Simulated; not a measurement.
# TlCl (Fm-3m): a volume series of phonon spectra, part 2 of 4

Wanted: mode Grüneisen parameters of TlCl and a free-energy fit over volumes. The starting cell is a computed one from a database.

DFT LDA, scalar-relativistic, plane waves, PAW.

So far. Step 2 (Probe on a coarse mesh): The start is under -2.5 GPa at this level and looks like an insulator or semiconductor on this mesh.

### 4. A second relaxation

The relaxation is run once more from where the first one ended, as the script does after a large change of volume or of the gap, with mesh and occupations reviewed.

Contents of input.yaml:

```yaml
crystal:
  lattice:
    - [0.0, 3.0984315635, 3.0984315635]
    - [3.0984315635, 0.0, 3.0984315635]
    - [3.0984315635, 3.0984315635, 0.0]
  atoms:
    - { symbol: Tl, position: [0.0, 0.0, 0.0] }
    - { symbol: Cl, position: [0.5, 0.5, 0.5] }
kpoints:
  mp_grid: { grid: [8, 8, 8] }
hamiltonian:
  xc: lda
scf:
  occupations: { method: gaussian, width: 0.02 }
output:
  forces: true
  stress: true
  eigenvalues: true
  write_density: true
  write_potential: true
  elf: true
  volumetric_format: npy
relax:
  adjacent_minimum: "off"
  f_tol: 0.005
  max_steps: 80
  cell: { stress_tol: 0.05 }
```

Launch:

```console
$ dft run input.yaml --threads 2 --pin off --max-ram 5120MiB --backend cpu --events-out ev --progress --plain --runs-dir out
```

Numbers of over 12 decimals in the logs are rounded to 6 here.

Output:

```text
[...]
Crystal: 2 atoms, lattice volume = 59.492 Å³
Basis set: ecut = 420 eV, 1211 PW (Γ)
Bands: 14, of which v1, the nominal top of the filled ones, is band 10 counted from 1 (9 counted from 0)
Symmetry: 48 space group operations
[...]
k-points: 29 of 512
[...]
SCF iter   1: F=—  HF=-12192.420105 eV  |F-HF|=—  |Δ(HF+E_count)|=         —  Δρ=6.84e-3  dr2=4.26e-2  ethr=1.77e-3  ⟨swp⟩=6.2  Hψ=2198  notcnv=0
[...]
SCF iter   6: F=-12192.404503 eV  HF=-12192.404503 eV  |F-HF|=5.64e-11  |Δ(HF+E_count)|=   8.05e-8  Δρ=3.03e-6  dr2=3.28e-9  ethr=5.00e-10  ⟨swp⟩=8.0  Hψ=2429  notcnv=0
SCF 1 converged in 6 iterations: F = -12192.404503 eV  dr2 = 3.28e-9
[...]
relax step   1: F+E_penalty+E_count = -12192.40450321 eV  Δ(F+E_penalty+E_count) = +0.000e0 eV  max|allowed force component| = 5.654e-30 eV/Å  Δτ_max = 0.0000 Å  P = -0.002 GPa  Ω = 59.492 Å³  (6 SCF iters, dr2 threshold 1.00e-7 eV, accepted)
[...]
SCF iter   1: F=—  HF=-12192.404503 eV  |F-HF|=—  |Δ(HF+E_count)|=         —  Δρ=2.94e-6  dr2=3.27e-9  ethr=1.66e-7  ⟨swp⟩=3.5  Hψ=3493  notcnv=0
eigensolver tolerance schedule: the retry pair's looser diagonalisation over-reported the residual by 10155.69 of it (diagonalisation noise at 1.19 of the residual, at the tolerance the schedule requests for it); recorded, not acted on — ethr = c·dr2/N_el stays at c = 1.0e-1
[...]
SCF iter   2: F=—  HF=-12192.404503 eV  |F-HF|=—  |Δ(HF+E_count)|=   1.73e-7  Δρ=1.56e-6  dr2=4.83e-10  ethr=1.63e-11  ⟨swp⟩=2.2  Hψ=701  notcnv=0
[...]
SCF iter   4: F=-12192.404503 eV  HF=-12192.404503 eV  |F-HF|=5.46e-12  |Δ(HF+E_count)|=  2.91e-11  Δρ=1.21e-7  dr2=1.04e-11  ethr=1.00e-12  ⟨swp⟩=5.2  Hψ=1715  notcnv=0
SCF 2 converged in 4 iterations: F = -12192.404503 eV  dr2 = 1.04e-11
relax step   2: F+E_penalty+E_count = -12192.40450321 eV  Δ(F+E_penalty+E_count) = -7.749e-10 eV  max|allowed force component| = 7.083e-30 eV/Å  Δτ_max = 0.0000 Å  P = -0.002 GPa  Ω = 59.492 Å³  stress off target by 2.29e-3 GPa  SCF on the basis re-selected at this cell (its energy is not comparable with the rows above)  (4 SCF iters)
basis re-selected at this cell: Δ(F+E_penalty+E_count) = -7.749e-10 eV, ΔP = +0.000 GPa vs the last step (what re-selecting the basis moved, of the pressure what is left beyond the Pulay correction that the steps carried, after the strain that the cell walked since its last selection, with what the two solves' SCF thresholds leave and, on support functions, any second-order correction that the steps lacked; it is no  [...]
SCF converged after 4 iterations
Free energy (F): -12192.404503 eV
[...]
Internal energy: -12192.404503 eV  (E = F + TS)
E sigma→0 (E₀):  -12192.404503 eV
Fermi energy:    5.783610 eV
[...]
--- Stress (GPa, compression-positive) ---
       -0.002286      -0.000000      -0.000000
        0.000000      -0.002286       0.000000
        0.000000      -0.000000      -0.002286
  P = ⅓ Tr σ = -0.0023 GPa (-0.023 kbar)
--- Band table (eV; the first three rows and the last of 29) ---
  k-point 0: bands = [... 6 lower, 0.4608, 2.4622, 2.4622, 2.4622, 11.9017, 11.9017, 11.9017, 13.3331]
  k-point 1: bands = [... 6 lower, 0.1372, 2.4970, 2.4970, 2.8673, 10.5068, 11.2364, 11.2364, 13.2145]
  k-point 2: bands = [... 6 lower, -0.4081, 2.5850, 2.5850, 3.6576, 8.7069, 10.2292, 10.2292, 13.1639]
  k-point 28: bands = [... 6 lower, 0.1174, 1.3963, 1.3963, 3.7256, 8.9452, 9.6891, 9.6891, 14.4535]
--- Relaxed structure (1 steps of the walk, 1 accepted, 1 SCFs on fresh bases) ---
[...]
cell:  # Å, volume = 59.4916 Å³
    - [0.0, 3.0984315635, 3.0984315635]
    - [3.0984315635, 0.0, 3.0984315635]
    - [3.0984315635, 3.0984315635, 0.0]
  atoms:
    - { symbol: Tl, position: [0.0, 0.0, 0.0] }
    - { symbol: Cl, position: [0.5, 0.5, 0.5] }
```

It took 1.7 s on 2 threads of Arm Neoverse V2, shared host; peak memory 0.31 GiB.

Little changed from the start: no atom moved by 0.005 Å and no cell edge by 0.1 %.

This step gave:

- pressure: -0.002286 GPa

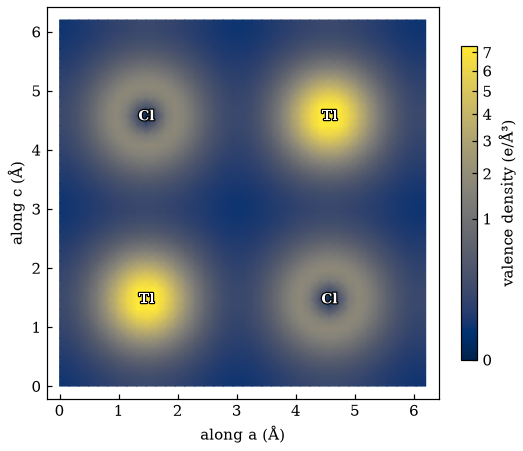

Valence density in the ac plane of the conventional cell at fractional y = 0.000, with atoms of Tl and Cl within 0.2 Å of it. It is the smooth field of the valence electrons, not physical close to the nuclei. The map starts off the cell's origin, so that atoms lie inside it. The colour scale is stretched toward low values.

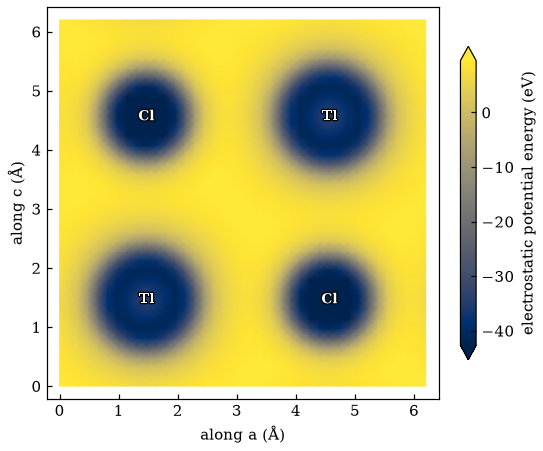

Electrostatic potential energy in the ac plane of the conventional cell at fractional y = 0.000, with atoms of Tl and Cl within 0.2 Å of it. With pseudopotentials it is smooth inside the atoms' cores, unlike the true potential. The map starts off the cell's origin, so that atoms lie inside it.

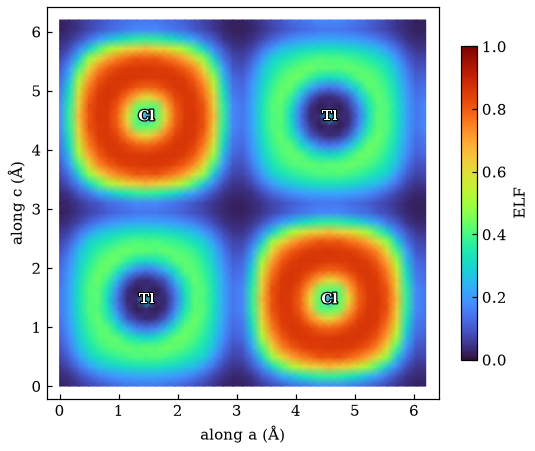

ELF in the ac plane of the conventional cell at fractional y = 0.000, with atoms of Tl and Cl within 0.2 Å of it. It is the smooth field of the valence electrons, not physical close to the nuclei. The map starts off the cell's origin, so that atoms lie inside it.

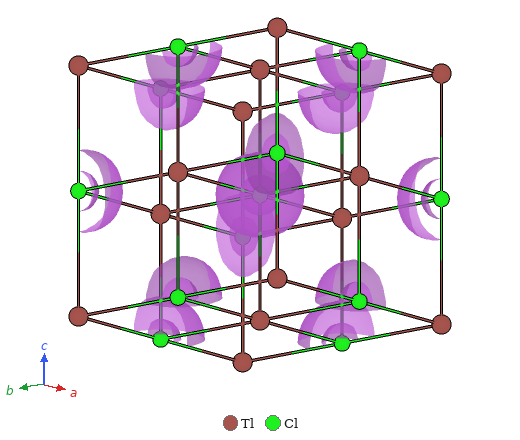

Surface of ELF = 0.79.

### 5. Relaxing to small residual forces and stress

The thresholds are tightened for a last relaxation ahead of the phonons, and where mesh or smearing change with them the cell follows.

input.yaml, the sections that differ from step 4:

```yaml
scf:
  occupations: { method: fixed }
output:
  forces: true
  stress: true
  eigenvalues: true
relax:
  adjacent_minimum: "off"
  f_tol: 0.001
  max_steps: 60
  cell: { stress_tol: 0.01 }
# crystal, kpoints, hamiltonian: as in step 4
```

Output:

```text
[...]
Crystal: 2 atoms, lattice volume = 59.492 Å³
Basis set: ecut = 420 eV, 1211 PW (Γ)
Bands: 14, of which v1, the nominal top of the filled ones, is band 10 counted from 1 (9 counted from 0)
Symmetry: 48 space group operations
[...]
k-points: 29 of 512
[...]
k-point 28: bands = [... 6 lower, 0.1174, 1.3963, 1.3963, 3.7256, 8.9452, 9.6891, 9.6891, 14.4535]
--- Relaxed structure (1 steps of the walk, 1 accepted, 1 SCFs on fresh bases) ---
[...]
cell:  # Å, volume = 59.4916 Å³
    - [0.0, 3.0984315635, 3.0984315635]
    - [3.0984315635, 0.0, 3.0984315635]
    - [3.0984315635, 3.0984315635, 0.0]
  atoms:
    - { symbol: Tl, position: [0.0, 0.0, 0.0] }
    - { symbol: Cl, position: [0.5, 0.5, 0.5] }
[key lines of the parts left out:]
SCF converged after 5 iterations
Free energy (F): -12192.404503 eV
Fermi energy:    4.920944 eV
P = ⅓ Tr σ = -0.0023 GPa (-0.023 kbar)
```

Wall time 1.6 s (2 threads); peak memory 0.3 GiB.

Little changed from the start: no atom moved by 0.005 Å and no cell edge by 0.1 %.

Numbers from this step:

- pressure: -0.002285 GPa

The residual pressure is -0.0023 GPa, small enough for phonons.

### 6. Phonons, V/V0 1

The same q-mesh and k-mesh are kept at every volume, so that much of their error can cancel in the differences.

input.yaml, the sections that differ from step 5:

```yaml
output:
  eigenvalues: true
phonons:
  method: dfpt
  dielectric: true
  rigid_motions: translations
  qmesh: [4, 4, 4]
  temperatures: { t_max: 1000, t_step: 50 }
  qpath:
    path:
      - [[0.0, 0.0, 0.0], [0.5, 0.0, 0.5], [0.625, 0.25, 0.625]]
      - [[0.375, 0.375, 0.75], [0.0, 0.0, 0.0], [0.5, 0.5, 0.5], [0.5, 0.25, 0.75], [0.5, 0.0, 0.5]]
    npoints: 10
# crystal, kpoints, hamiltonian, scf: as in step 5
# relax: removed
```

Output:

```text
[...]
Crystal: 2 atoms, lattice volume = 59.492 Å³
Basis set: ecut = 420 eV, 1211 PW (Γ), exchange–correlation on 60×60×60 points (8 copies of the dense FFT grid, shifted against one another)
Bands: 14, of which v1, the nominal top of the filled ones, is band 10 counted from 1 (9 counted from 0)
Symmetry: 48 space group operations
k-points: 59 of 512 (irreducible under 8 space group operations, time reversal used)
[...]
SCF iter   1: F=—  HF=-12192.420543 eV  |F-HF|=—  |Δ(HF+E_count)|=         —  Δρ=6.82e-3  dr2=4.23e-2  ethr=1.77e-3  ⟨swp⟩=4.0  Hψ=3825  notcnv=0  defer=53
[...]
SCF iter   7: F=-12192.404504 eV  HF=-12192.404504 eV  |F-HF|=3.64e-12  |Δ(HF+E_count)|=   1.07e-9  Δρ=2.69e-7  dr2=2.40e-11  ethr=1.00e-12  ⟨swp⟩=5.9  Hψ=5416  notcnv=0
SCF 1 converged in 7 iterations: F = -12192.404504 eV  dr2 = 2.40e-11
[...]
DFPT response loops at Γ: preconditioner auto → none (the input reference at scf.mixing.eps_inf says where Resta's filter doesn't serve); β = 0.50; Broyden in place of MSR1
── the response to a field inside a basis, on 8×8×8 k-points: an SCF that follows is theirs, and a resumed run solves both again ──
Bands: 11, of which v1, the nominal top of the filled ones, is band 10 counted from 1 (9 counted from 0)
k-points: 60 of 512 (irreducible under 12 space group operations)
[...]
Eigensolver: Dense (60 Hₖ)
SCF iter   1: F=—  HF=-12192.403290 eV  |F-HF|=—  |Δ(HF+E_count)|=         —  Δρ=6.72e-5  dr2=4.44e-7  ethr=1.00e-1
[...]
SCF iter   2: F=-12192.403290 eV  HF=-12192.403290 eV  |F-HF|=2.23e-8  |Δ(HF+E_count)|=  3.29e-10  Δρ=3.28e-5  dr2=9.86e-8  ethr=2.22e-9
SCF 1 converged in 2 iterations: F = -12192.403290 eV  dr2 = 9.86e-8
[...]
NSCF: frozen V_eff on 29 k-points
[...]
DFPT response loops at q = (0, 0, 0.25) (fractional): preconditioner auto → Resta (q_TF=auto, 2.275 Å⁻¹)  ε∞=5.9 (no band partly filled); β = 1.00, the filter's whole step (`scf.mixing.beta` (0.50) is not read by the response loops at its default; to damp them type it under 1.00, their step now; it binds the ground state too); Broyden in place of MSR1
[...]
SCF converged after 7 iterations
Free energy (F): -12192.404504 eV
[...]
Internal energy: -12192.404504 eV  (E = F + TS)
E sigma→0 (E₀):  -12192.404504 eV
Fermi energy:    4.920943 eV
[...]
--- Band table (eV; the first three rows and the last of 59) ---
  k-point 0: bands = [... 6 lower, 0.4608, 2.4622, 2.4622, 2.4622, 11.9017, 11.9017, 11.9017, 13.3331]
  k-point 1: bands = [... 6 lower, 0.1372, 2.4970, 2.4970, 2.8673, 10.5068, 11.2364, 11.2364, 13.2145]
  k-point 2: bands = [... 6 lower, -0.4081, 2.5850, 2.5850, 3.6576, 8.7069, 10.2292, 10.2292, 13.1639]
  k-point 58: bands = [... 6 lower, 0.1174, 1.3963, 1.3963, 3.7256, 8.9452, 9.6891, 9.6891, 14.4535]
--- Phonons (Γ-DFPT): 2 representative perturbations + reference, on 59 of 512 k-points (Σ response iterations 6) ---
  k mesh reduced under 8 symmetry operations, with k and −k counted as one. Each operation leaves every solved perturbation unchanged. A smaller set is not considered because the run solves the response to a homogeneous field
  ASR residual: 2.953e-4 → 0.000e0 eV/Å²; symmetrization residual: 1.067e-5 eV/Å²
  ASR residual per site (eV/Å²): 2.95e-4 2.10e-4
  Γ frequencies (cm⁻¹): 0.00 0.00 0.00 89.37 89.37 89.37
  ε∞ (high-frequency dielectric tensor):
        5.166931    -0.000000     0.000000
       -0.000000     5.166931     0.000000
        0.000000     0.000000     5.166931
  ε⁰ (static dielectric tensor: ions relaxed, cell fixed):
       17.905751     0.000000     0.000000
        0.000000    17.905751     0.000000
        0.000000     0.000000    17.905751
  ε⁰ − ε∞ (ionic part):
       12.738820     0.000000     0.000000
        0.000000    12.738820     0.000000
        0.000000     0.000000    12.738820
  softest optical mode at Γ: 89.37 cm⁻¹; the repairs (sum rule, projections) moved no ω² at Γ by more than (1.45 cm⁻¹)²
  Born effective charges Z* (e; rows j = field, columns β = displacement):
    site 0:
         1.92772    0.00000    0.00000
         0.00000    1.92772   -0.00000
         0.00000    0.00000    1.92772
    site 1:
        -1.92772   -0.00000   -0.00000
        -0.00000   -1.92772    0.00000
        -0.00000   -0.00000   -1.92772
  Z* charge neutrality: 1.253e-3 e pre-enforcement
  solved inside a basis spanned on kpoints, on 8×8×8 k-points, its susceptibility summed on 12×12×12: ε∞ is read to err by 1.4e-2, Z* by 1.4e-2 e (field_mesh: kpoints solves on kpoints); Z* is corrected for what the basis lacks
  optical modes at Γ without the LO–TO term, one row a degenerate level:
      ω (cm⁻¹)  modes    IR ((D/Å)²/amu)
         89.37      3             8.5138
  optical modes at Γ + LO–TO along q̂ = [1.0000, 0.0000, 0.0000]:
      ω (cm⁻¹)  modes    IR ((D/Å)²/amu)
         89.37      2             5.6758
        166.37      1             2.8379
  optical modes at Γ + LO–TO along q̂ = [0.0000, 1.0000, 0.0000]:
      ω (cm⁻¹)  modes    IR ((D/Å)²/amu)
         89.37      2             5.6758
        166.37      1             2.8379
  optical modes at Γ + LO–TO along q̂ = [0.0000, 0.0000, 1.0000]:
      ω (cm⁻¹)  modes    IR ((D/Å)²/amu)
         89.37      2             5.6758
        166.37      1             2.8379
--- Phonons (arbitrary-q DFPT): 8 irreducible q on the 4×4×4 mesh ---
  q = [0.0000, 0.0000, 0.0000] (star 1, of the zone-centre solve; hermiticity 2.40e-5, symmetrization 1.03e-12): 0.00 0.00 0.00 89.37 89.37 89.37
  q = [0.0000, 0.0000, 0.2500] (star 8, 2 solved perturbations on 288 of 512 k-point pairs; hermiticity 5.03e-6, symmetrization 1.52e-12): 29.84 29.84 48.06 111.74 111.74 167.30
[...]
q = [0.0000, 0.2500, 0.2500] (star 6, 4 solved perturbations in 528 linear systems a pass and spin channel, the states on 164 of 512 k-point pairs; hermiticity 7.47e-6, symmetrization 7.04e-13): 12.88 12.88 58.13 88.56 88.56 146.06
[...]
sum rule: each row above includes the acoustic sum rule's correction from the zone centre's row sums; it moved no ω² by more than (1.27 cm⁻¹)²
  mesh force constants: q→R imaginary residual 3.74e-18; ASR residual 2.953e-4 → 0.000e0 eV/Å²; symmetrization residual 1.554e-15 eV/Å²
  interpolated dispersion: 63 rows × 6 modes
  density of states and harmonic sums: on the 20×20×20 q-mesh, interpolated from the force constants of a 4×4×4 supercell (with the dipole–dipole term)
  largest difference from the sums on the solved wave vectors: F 1.46e-2 eV, S 2.25e-5 and C_V 7.88e-6 eV/K
  zero-point energy: 0.028633 eV/cell   skipped modes (ω ≤ 0): 5, of them read as no rigid motion or as one in doubt: 2 (1.875e-3 modes/cell left out, lowest -14.32 cm⁻¹)   left out of the sums: 3.75e-4 of the cell's modes: C_V's classical limit lies that fraction below 3 k_B per atom; for a crystal, a wire or a layer, F and S can be off by more, and a phonons.interpolated_qmesh denser along its periods is the remedy for the sampling
```

The job ended after 3 min (2 threads; peak memory 1.1 GiB; 5.9 min of CPU time).

Numbers from this step:

- Γ frequencies: 0, 0, 0, 89.37, 89.37, 89.37 cm⁻¹ (negative: imaginary)
- lowest frequency on the path: -14.32 cm⁻¹
- point group: m-3m
- highest frequency: 167.3 cm⁻¹

LO-TO term included. Phonon branches along the path, in cm⁻¹:

```tsv
point	branch 1	branch 2	branch 3	branch 4	branch 5	branch 6
Γ	0	0	0	89	89	166
X	-14	12	12	70	82	82
U	26	34	48	78	104	126
jump to K	26	34	48	78	104	126
Γ	0	0	0	89	89	166
L	38	38	71	128	128	164
W	17	17	50	78	78	138
X	-14	12	12	70	82	82
```

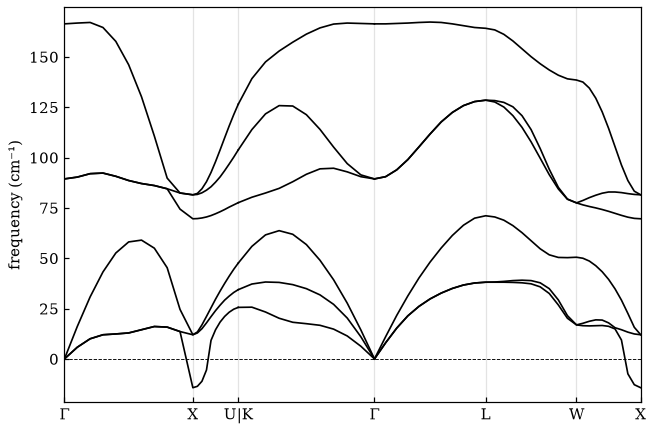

Phonon branches along the path.

The phonon density of states has structure finer than the step of the table below, so its rows give means over 10 cm⁻¹, whole bins alone (the curve runs from -15 to 167 cm⁻¹). Peaks (cm⁻¹: height): 37.0: 0.166, 57.0: 0.0666, 93.0: 0.0618.

Tetrahedra on 20 20 20, mean over bins of 2 cm⁻¹. The phonon density of states by wavenumber; means over each step:

```tsv
wavenumber (cm⁻¹)	phonon density of states (1/cm⁻¹/cell)
-10	2.6e-5
0	2.5e-4
10	0.00570
20	0.0540
30	0.0746
40	0.0806
50	0.0335
60	0.0461
70	0.00746
80	0.0211
90	0.0533
100	0.0443
110	0.0380
120	0.0419
130	0.0227
140	0.0203
150	0.0237
160	0.0255
```

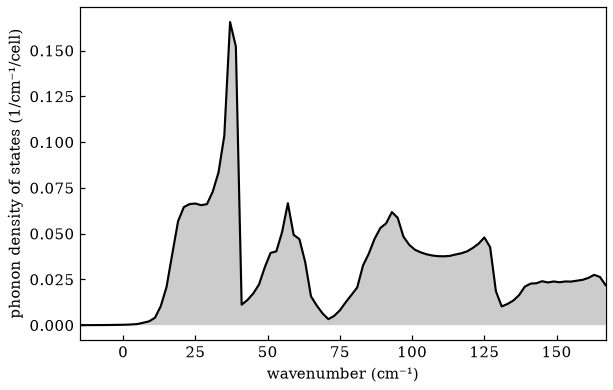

Phonon density of states, plotted against wavenumber.

The modes has structure finer than the step of the table below, so its rows give means over 10 cm⁻¹, whole bins alone (the curve runs from -18 to 182 cm⁻¹). Peaks (cm⁻¹: height): Cl 22.3: 0.0117, 91.6: 0.0485, 121.8: 0.0449, 163.4: 0.0251; Tl 37.4: 0.135, 57.6: 0.0519.

Phonopy on the run's constants, 15x15x15 mesh, Gaussian sigma 2.0 cm⁻¹. The modes by wavenumber; means over each step; values in 1/cm⁻¹/cell:

```tsv
wavenumber (cm⁻¹)	Cl	Tl
-10	1.7e-4	1.6e-4
0	3.4e-5	1.3e-4
10	0.00131	0.00634
20	0.00980	0.0429
30	0.00756	0.0676
40	0.00275	0.0768
50	0.00232	0.0316
60	0.00217	0.0420
70	0.00196	0.00758
80	0.0163	0.00601
90	0.0429	0.00888
100	0.0393	0.00462
110	0.0351	0.00210
120	0.0408	0.00101
130	0.0233	3.0e-4
140	0.0198	2.3e-4
150	0.0233	2.8e-4
160	0.0241	9.3e-4
170	0.00701	6.5e-4
```

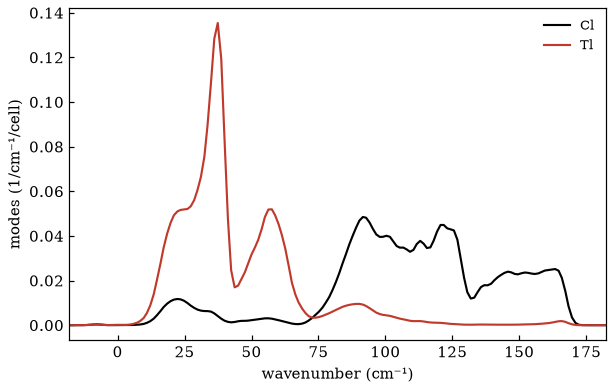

Modes, plotted against wavenumber.

Born charge (rows field, columns displacement) (e), principal values of the symmetric part by kind of site:

```tsv
atom	atoms with these values	low	middle	high	mean
Tl1	1	1.93	1.93	1.93	1.93
Cl2	1	-1.93	-1.93	-1.93	-1.93
```

In full for Cl2:

```
-1.93  0.00  0.00
 0.00 -1.93  0.00
 0.00  0.00 -1.93
```

ε∞:

```
5.17 0.00 0.00
0.00 5.17 0.00
0.00 0.00 5.17
```

No LO-TO term. The modes at Γ (shares of kinetic energy by element, %):

```tsv
mode	frequency (cm⁻¹)	symmetry	Tl %	Cl %
1	0.0	T1u	85	15
2	0.0	T1u	85	15
3	0.0	T1u	85	15
4	89.4	T1u	15	85
5	89.4	T1u	15	85
6	89.4	T1u	15	85
```

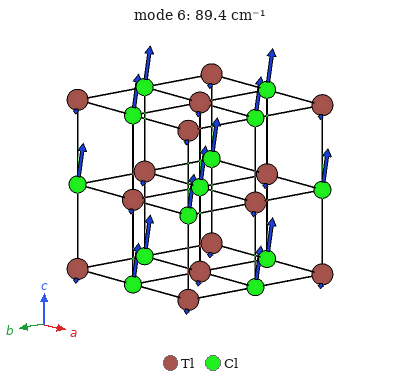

Displacement patterns of mode 6 at Γ; arrows are exaggerated. Some periodic images of atoms are drawn too.

The lowest solved frequency is -14.3 cm⁻¹, so the cell is unstable here and gives no valid free energy.

(Part 2 of 4 ends here.)

[Logs are printed without paths, hosts, clocks, repeated set-up lines and the standing remarks that a program may print on its own settings, such as how far it seeks lower states.]

[Hosts, paths, dates, database ids (printed as entryN), source tags and the programs' standing remarks are cut or masked in the printed files.]

[A step with changed settings may run another functional than the one named; its input shows which.]

[Of the runs on displaced cells, only some may be shown.]
